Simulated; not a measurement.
# Si2HO+ (triplet): trial inputs and their diagnosis

3 inputs are run for Si2HO+ (triplet) as typed; the log has to tell whether the result can be used and what must change.

Computed with an electronic-structure code, Gaussian basis. Level: the settings change from run to run.

22 further runs of the same task are left out: 7 that didn't finish, 15 set aside as unsound or not needed.

## 1. The system

The geometry is a PBE0/def2-TZVP stationary point (not a proven minimum) of the parent state, kept for this charge and spin.

4 atoms, charge 1, spin multiplicity 3.

Atoms are counted from 1 here; the program's logs count them from 0.

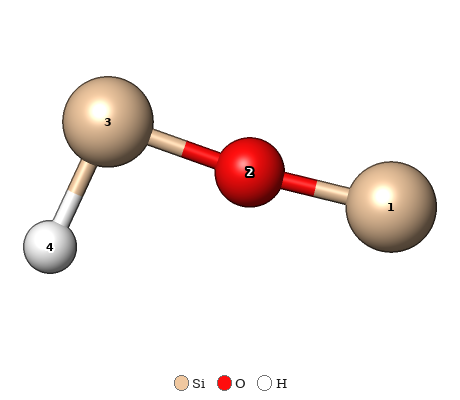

The geometry (silicon light orange, oxygen red, hydrogen white); atoms are numbered from 1 in the order of the file.

## 2. Input 1

in.yaml reads:

```yaml
crystal:
  periodic: [false, false, false]
  atoms:
    - {symbol: Si, position_ang: [0.000000, 0.019217, 1.662780]}
    - {symbol: O, position_ang: [0.000000, 0.046850, 0.045269]}
    - {symbol: Si, position_ang: [0.000000, -0.096716, -1.620718]}
    - {symbol: H, position_ang: [0.000000, 1.415798, -1.890609]}
basis:
  gaussian: {orbitals: cc-pVDZ}
total_charge: 1
magnetization: {spin_polarized: false, initial_magnetization: 2}
correlation: {method: fic_mrcisd_q, electrons: outside_noble_gas, active_space: {window: {electrons: 4, orbitals: 4}, places: [1, 2]}}
```

Started as:

```
dft run in.yaml --threads 1 --pin off --events-out ev --progress --plain --max-ram 2393MiB
```

The log of the run:

```text
Error: invalid value for `correlation.active_space`: name one of window, places and ras
```

Run time: 0.03 s. Hardware: 1 thread of Arm Neoverse V1, shared host.

What is wrong: The run was refused. The active space is defined twice. To mend it, keep one definition.

## 3. Input 2

in.yaml reads:

```yaml
crystal:
  periodic: [false, false, false]
  atoms:
    - {symbol: Si, position_ang: [0.000000, 0.019217, 1.662780]}
    - {symbol: O, position_ang: [0.000000, 0.046850, 0.045269]}
    - {symbol: Si, position_ang: [0.000000, -0.096716, -1.620718]}
    - {symbol: H, position_ang: [0.000000, 1.415798, -1.890609]}
basis:
  gaussian: {orbitals: cc-pVDZ}
total_charge: 1
magnetization: {spin_polarized: false, initial_magnetization: 2}
correlation: {method: sc_nevpt2, electrons: outside_noble_gas, active_space: {window: {electrons: 2, orbitals: 1}}}
```

Same command.

The log of the run:

```text
Functional definition: HF
  name "HF"
  cite "Fock, Z. Phys. 61, 126 (1930) doi:10.1007/BF01340294"
  parent pbe
  exchange = exact_x
  correlation = 0
540 factors; integrals over basis functions are off by at most 1.2e-3 eV
mean field evaluation 1: about -17760.5613 eV, gradient 6.4e1 eV
mean field evaluation 2: about -17760.5671 eV, gradient 6.4e1 eV
mean field evaluation 4: about -17769.0635 eV, gradient 4.9e0 eV
mean field evaluation 8: about -17769.2867 eV, gradient 3.8e-1 eV
mean field evaluation 16: about -17767.9642 eV, gradient 5.2e-2 eV
mean field evaluation 32: about -17767.9632 eV, gradient 1.3e-6 eV
mean field evaluation 64: about -17767.9632 eV, gradient 2.2e-5 eV
mean field -17769.28873276 eV, -653.0093164725 hartree, gradient 2.1e-6 eV, S^2 2.000000; 5 other end points of the search recorded, 0 dependent functions left out
reference -17769.28873276 eV, -653.0093164725 hartree; 19, 17 occupied and 36, 38 virtual orbitals, 540 factors
Error: 2 electrons in 1 orbitals form no window around the highest filled level of the reference
```

It took 1.5 s on 1 thread of Arm Neoverse V1, shared host.

Diagnosis: The run stopped with an error. The active window can't be built from these electrons and orbitals. Fix: choose counts that fit the spin, the electrons and the basis.

## 4. Input 3

in.yaml reads:

```yaml
crystal:
  periodic: [false, false, false]
  atoms:
    - {symbol: Si, position_ang: [0.000000, 0.019217, 1.662780]}
    - {symbol: O, position_ang: [0.000000, 0.046850, 0.045269]}
    - {symbol: Si, position_ang: [0.000000, -0.096716, -1.620718]}
    - {symbol: H, position_ang: [0.000000, 1.415798, -1.890609]}
basis:
  gaussian: {orbitals: STO-3G}
total_charge: 1
magnetization: {spin_polarized: false, initial_magnetization: 2}
correlation: {active_space: {ras: {orbitals: [6, 2, 5], electrons: 15, max_holes: 2, max_particles: 2}, fixed_orbitals: true}}
accuracy: high
```

Launched as before.

The log of the run:

```text
Functional definition: HF
  name "HF"
  cite "Fock, Z. Phys. 61, 126 (1930) doi:10.1007/BF01340294"
  parent pbe
  exchange = exact_x
  correlation = 0
424 factors; integrals over basis functions are off by at most 2.1e-8 eV
mean field evaluation 1: about -17556.5488 eV, gradient 3.6e1 eV
mean field evaluation 2: about -17556.6137 eV, gradient 3.6e1 eV
mean field evaluation 4: about -17562.0328 eV, gradient 2.7e0 eV
mean field evaluation 8: about -17562.3738 eV, gradient 1.5e-1 eV
mean field evaluation 16: about -17562.3692 eV, gradient 1.3e-8 eV
mean field evaluation 32: about -17560.7333 eV, gradient 3.7e-2 eV
mean field evaluation 64: about -17559.7027 eV, gradient 8.1e-1 eV
mean field evaluation 96: about -17555.9138 eV, gradient 1.2e1 eV
mean field evaluation 128: about -17562.3692 eV, gradient 1.3e-8 eV
mean field -17562.36915520 eV, -645.4051622523 hartree, gradient 1.3e-8 eV, S^2 2.000000; 11 other end points of the search recorded, 0 dependent functions left out
reference -17562.36915520 eV, -645.4051622523 hartree; 19, 17 occupied and 5, 7 virtual orbitals, 424 factors
Error: 15 electrons in 13 orbitals form no window around the highest filled level of the reference
```

It took 0.69 s on 1 thread of Arm Neoverse V1, shared host.

Diagnosis: The run stopped with an error. The electron count of the restricted space is wrong. Cure: count the correlated electrons again.

## 5. Summary

| input | level | ended | cause | time |
| --- | --- | --- | --- | --- |
| 1 | MRCISD+Q(4,4)/cc-pVDZ | refused | the active space is defined twice | 0.03 s |
| 2 | NEVPT2(2,1)/cc-pVDZ | stopped by an error | the active window can't be built from these electrons and orbitals | 1.5 s |
| 3 | CISD/STO-3G | stopped by an error | the electron count of the restricted space is wrong | 0.69 s |

1 refused, 2 stopped by an error.
